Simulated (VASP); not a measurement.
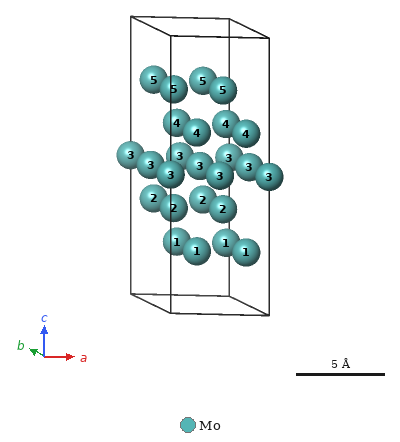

*The structure (spheres-only view of the 2 × 2 repeat of the cell, with the vacuum cut short, seen slightly off an axis; atoms are numbered from 1 in the order of the input).*

# Single-point calculation, with input and output: Mo (part 1 of 2)

- system: Mo (slab, 5 atoms in the cell)
- method: Kohn-Sham DFT of a periodic cell, PBEsol, VASP PAW PBE potentials, recommended, no spin polarisation (VASP 6.6.1)

The structure derives from an entry of the Crystallography Open Database. It belongs to a series of runs on one base structure; here: scf = ALGO=Normal IMIX=4 AMIX=0.6 BMIX=1.0 MAXMIX=-45 NELMDL=-5 EDIFF=1e-06 NELM=80 empty=6; the (1 1 1) slab of Mo, cut from the database cell, not relaxed.

OSZICAR
```
N       E                     dE             d eps       ncg     rms          rms(c)
DAV:   1     0.817847486789E+03    0.81785E+03   -0.45517E+04   800   0.162E+03
DAV:   2    -0.290758271279E+02   -0.84692E+03   -0.83582E+03   747   0.498E+02
DAV:   3    -0.576931488769E+02   -0.28617E+02   -0.28037E+02   895   0.803E+01
DAV:   4    -0.588094015821E+02   -0.11163E+01   -0.10852E+01   872   0.118E+01
DAV:   5    -0.588648227009E+02   -0.55421E-01   -0.54615E-01   896   0.208E+00    0.282E+01
DAV:   6    -0.774992957583E+02   -0.18634E+02   -0.16330E+02   954   0.523E+01    0.279E+01
DAV:   7    -0.824275848268E+02   -0.49283E+01   -0.54898E+02   985   0.522E+01    0.329E+01
DAV:   8    -0.544358565603E+02    0.27992E+02   -0.21480E+02   933   0.313E+01    0.881E+00
DAV:   9    -0.560917708247E+02   -0.16559E+01   -0.32783E+01   853   0.212E+01    0.985E+00
DAV:  10    -0.543658789787E+02    0.17259E+01   -0.13361E+01   843   0.113E+01    0.554E+00
DAV:  11    -0.543014754000E+02    0.64404E-01   -0.44587E-01   855   0.319E+00    0.493E+00
DAV:  12    -0.542586476680E+02    0.42828E-01   -0.38937E-02   856   0.108E+00    0.429E+00
DAV:  13    -0.541413541290E+02    0.11729E+00   -0.27609E-01   730   0.312E+00    0.101E+00
DAV:  14    -0.541257350959E+02    0.15619E-01   -0.10959E-01   806   0.160E+00    0.610E-01
DAV:  15    -0.541246713637E+02    0.10637E-02   -0.14504E-02   872   0.679E-01    0.313E-01
DAV:  16    -0.541238273300E+02    0.84403E-03   -0.49137E-03   822   0.417E-01    0.131E-01
DAV:  17    -0.541238028766E+02    0.24453E-04   -0.44425E-04   792   0.110E-01    0.586E-02
DAV:  18    -0.541237994710E+02    0.34057E-05   -0.27346E-04   838   0.850E-02    0.181E-02
DAV:  19    -0.541239418998E+02   -0.14243E-03   -0.24694E-04   758   0.525E-02    0.183E-02
DAV:  20    -0.541241022201E+02   -0.16032E-03   -0.10261E-04   774   0.513E-02    0.291E-02
DAV:  21    -0.541242317487E+02   -0.12953E-03   -0.43969E-05   718   0.278E-02    0.109E-02
DAV:  22    -0.541243943232E+02   -0.16257E-03   -0.23772E-05   662   0.190E-02    0.125E-02
DAV:  23    -0.541244608351E+02   -0.66512E-04   -0.11381E-05   583   0.115E-02    0.937E-03
DAV:  24    -0.541244752412E+02   -0.14406E-04   -0.41379E-06   574   0.119E-02    0.505E-03
DAV:  25    -0.541244780412E+02   -0.28001E-05   -0.38472E-07   428   0.305E-03    0.188E-03
DAV:  26    -0.541244790963E+02   -0.10551E-05   -0.21804E-07   405   0.225E-03    0.967E-04
DAV:  27    -0.541244792508E+02   -0.15449E-06   -0.43880E-08   397   0.956E-04
   1 F= -.54124479E+02 E0= -.54117341E+02  d E =-.142768E-01
```

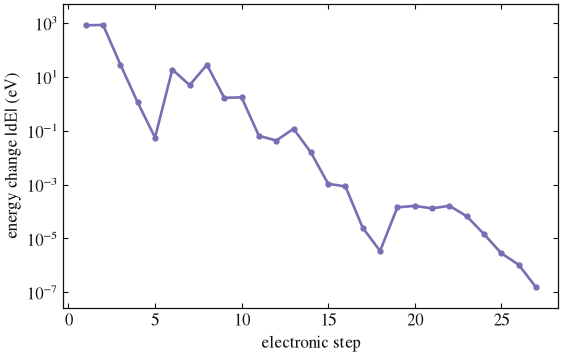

*Convergence of the self-consistent field: energy change |dE| against the electronic step.*

It takes 27 electronic steps. The density is held fixed in the first few steps, and dE rises again when its update begins.

Parts of OUTCAR
```
SYSTEM = Mo
   PREC = Accurate
   ENCUT = 520
   EDIFF = 1E-6
   ISMEAR = 0
   LREAL = .False.
   LASPH = .True.
   NELM = 80
   ISIF = 2
   GGA = PS
   IMIX = 4
   AMIX = 0.6
   NELMDL = -5

 Found      8 irreducible k-points:

 Following reciprocal coordinates:
            Coordinates               Weight
  0.000000  0.000000  0.000000      1.000000
  0.142857 -0.000000  0.000000      6.000000
  0.285714 -0.000000  0.000000      6.000000
  0.428571 -0.000000  0.000000      6.000000
  0.142857  0.142857  0.000000      6.000000
  0.285714  0.142857  0.000000     12.000000
   k-points           NKPTS =      8   k-points in BZ     NKDIM =      8   number of bands    NBANDS=     41
   number of dos      NEDOS =    301   number of ions     NIONS =      5
   total plane-waves  NPLWV = 110592
   dimension x,y,z NGX =    24 NGY =   24 NGZ =  192
   dimension x,y,z NGXF=    48 NGYF=   48 NGZF=  384
   ions per type =               5
   NGX,Y,Z   is equivalent  to a cutoff of  14.00, 14.00, 13.13 a.u.
   NGXF,Y,Z  is equivalent  to a cutoff of  28.00, 28.00, 26.26 a.u.
 SYSTEM =  Mo
   PREC   = accura    normal or accurate (medium, high low for compatibility)
   ISTART =      0    job   : 0-new  1-cont  2-samecut
   ICHARG =      2    charge: 1-file 2-atom 10-const
   ISPIN  =      1    spin polarized calculation?
   LNONCOLLINEAR =      F non collinear calculations
   LSORBIT =      F    spin-orbit coupling
   LASPH  =      T    aspherical Exc in radial PAW
   ENCUT  =  520.0 eV  38.22 Ry    6.18 a.u.   5.30  5.30 45.19*2*pi/ulx,y,z
   NELM   =     80;   NELMIN=  2; NELMDL= -5     # of ELM steps
   EDIFF  = 0.1E-05   stopping-criterion for ELM
   LREAL  =      F    real-space projection
   EDIFFG = 0.1E-04   stopping-criterion for IOM
   NSW    =      0    number of steps for IOM
   IBRION =     -1    ionic relax: 0-MD 1-quasi-New 2-CG
   NFREE  =      0    steps in history (QN), initial steepest desc. (CG)
   ISIF   =      2    stress and relaxation
   ISYM   =      2    0-nonsym 1-usesym 2-fastsym
   POTIM  = 0.5000    time-step for ionic-motion
   TEBEG  =    0.0;   TEEND  =   0.0 temperature during run
   PSTRESS=    0.0 pullay stress
   NELECT =      70.0000    total number of electrons
   NUPDOWN=      -1.0000    fix difference up-down
   EMIN   =  10.00;   EMAX   =-10.00  energy-range for DOS
   EFERMI =   0.00;   METHOD = LEGACY
   ISMEAR =     0;   SIGMA  =   0.05  broadening in eV -4-tet -1-fermi 0-gaus
   EFERMI_NEDOS =   21; number of points for ismear=-14 and -15
   IALGO  =     38    algorithm
   IMIX   =      4    mixing-type and parameters
     AMIX     =   0.60;   BMIX     =  1.00
     AMIX_MAG =   2.40;   BMIX_MAG =  1.00
  volume/ion in A,a.u.               =      34.19       230.71
  Fermi-wavevector in a.u.,A,eV,Ry     =   1.215703  2.297346 20.108510  1.477934
  Thomas-Fermi vector in A             =   2.351081
   LORBIT       =      0    0 simple, 1 ext, 2 COOP (PROOUT), +10 PAW based schemes
   GGA     = PS    functional components
   LHFCALC =     F    Hartree Fock is set to
   AEXX    =    0.0000 exact exchange contribution
   IVDW    =     0    specifies the selected vdW correction
   LEPSILON=     F    determine dielectric tensor
   LRPA    =     F    only Hartree local field effects (RPA)
 non-spin polarized calculation
 Gauss-broadening in eV      SIGMA  =   0.05
  energy-cutoff  :      520.00
  volume of cell :      170.94
 maximum number of plane-waves:      4631
 NGX is ok and might be reduce to    24
   NGX = 11   NGY = 11   NGZ = 91

 number of electron      70.0000002 magnetization

 dipolmoment           0.000000      0.000000     -0.000000 electrons x Angstroem

 Free energy of the ion-electron system (eV)
  ---------------------------------------------------
  ext. energy  EPLUGINS =         0.00000000
  ---------------------------------------------------
  free energy    TOTEN  =       -54.12447925 eV

  energy without entropy =      -54.11020247  energy(sigma->0) =      -54.11734086

 E-fermi :   3.0004     XC(G=0):  -7.1823     alpha+bet : -9.1391

 val. band max:        2.9972928663   @ k =   0.2857  -0.0000   0.0000
 cond. band min:       3.0214254350   @ k =   0.1429   0.1429   0.0000
 fundamental gap:      0.0241325687
 Fermi energy:         3.0004497962

 k-point     1 :       0.0000    0.0000    0.0000
  band No.  band energies     occupation
      1     -57.6914      2.00000
      2     -57.6780      2.00000
      3     -57.5976      2.00000
      4     -57.5737      2.00000
      5     -57.4604      2.00000
      6     -32.2521      2.00000
      7     -32.0963      2.00000
      8     -31.7836      2.00000
      9     -31.4776      2.00000
     10     -31.2503      2.00000
     11     -31.2503      2.00000
     12     -31.2351      2.00000
     13     -31.2351      2.00000
     14     -31.1795      2.00000
     15     -31.1398      2.00000
     16     -31.1398      2.00000
     17     -31.1329      2.00000
     18     -31.1329      2.00000
     19     -31.0553      2.00000
     20     -31.0553      2.00000
     21      -3.4186      2.00000
     22      -2.6347      2.00000
     23      -1.7098      2.00000
     24      -1.4620      2.00000
     25      -1.3976      2.00000
     26       1.7379      2.00000
     27       1.7862      2.00000
     28       2.1342      2.00000
     29       2.2023      2.00000
     30       2.2023      2.00000
     31       2.4442      2.00000
     32       2.4442      2.00000
     33       2.4498      2.00000
     34       2.4498      2.00000
     35       2.4513      2.00000
     36       2.7426      2.00000
     37       2.7426      2.00000
     38       2.8099      2.00000
     39       2.8099      2.00000
     40       3.4883      0.00000
     41       4.1948      0.00000

 k-point     2 :       0.1429   -0.0000    0.0000
  band No.  band energies     occupation
      1     -57.6595      2.00000
      2     -57.6481      2.00000
      3     -57.5732      2.00000
      4     -57.5526      2.00000
      5     -57.4402      2.00000
      6     -32.1864      2.00000
      7     -32.0585      2.00000
      8     -31.7948      2.00000
      9     -31.5373      2.00000
     10     -31.4145      2.00000
     11     -31.3758      2.00000
     12     -31.3414      2.00000
     13     -31.3021      2.00000
     14     -31.3014      2.00000
     15     -31.2826      2.00000
     16     -31.2023      2.00000
     17     -31.1792      2.00000
     18     -31.1686      2.00000
     19     -31.1662      2.00000
     20     -31.0892      2.00000
     21      -2.7475      2.00000
     22      -2.0040      2.00000
     23      -1.0853      2.00000
     24      -0.8416      2.00000
     25      -0.7349      2.00000
     26       1.1124      2.00000
     27       1.4083      2.00000
     28       1.5139      2.00000
     29       1.6866      2.00000
     30       2.0118      2.00000
     31       2.1478      2.00000
     32       2.4020      2.00000
     33       2.5741      2.00000
     34       2.7432      2.00000
     35       2.7929      2.00000
     36       2.8165      2.00000
     37       2.9407      1.90905
     38       3.0443      0.21457
     39       3.1999      0.00000
     40       3.2075      0.00000
     41       3.4169      0.00000

 k-point     3 :       0.2857   -0.0000    0.0000
  band No.  band energies     occupation
      1     -57.5847      2.00000
      2     -57.5785      2.00000
      3     -57.5192      2.00000
      4     -57.5068      2.00000
      5     -57.3955      2.00000
      6     -32.0601      2.00000
      7     -31.9985      2.00000
      8     -31.9745      2.00000
      9     -31.8577      2.00000
     10     -31.7125      2.00000
     11     -31.6948      2.00000
     12     -31.6501      2.00000
     13     -31.5188      2.00000
     14     -31.4137      2.00000
     15     -31.3863      2.00000
     16     -31.3676      2.00000
     17     -31.2687      2.00000
     18     -31.2499      2.00000
     19     -31.2239      2.00000
     20     -31.1660      2.00000
     21      -1.4527      2.00000
     22      -1.1008      2.00000
     23      -0.7761      2.00000
     24      -0.3567      2.00000
     25      -0.1278      2.00000
     26       0.1730      2.00000
     27       0.4173      2.00000
     28       1.0105      2.00000
     29       1.5434      2.00000
     30       1.6069      2.00000
     31       2.1299      2.00000
     32       2.4703      2.00000
     33       2.5261      2.00000
     34       2.6178      2.00000
     35       2.7883      2.00000
     36       2.9973      1.07115
     37       3.3505      0.00000
     38       4.0116      0.00000
     39       4.2090      0.00000
     40       4.3617      0.00000
     41       4.5124      0.00000
```

Launch command: `mpirun -np 1 vasp_std > vasp.out`.
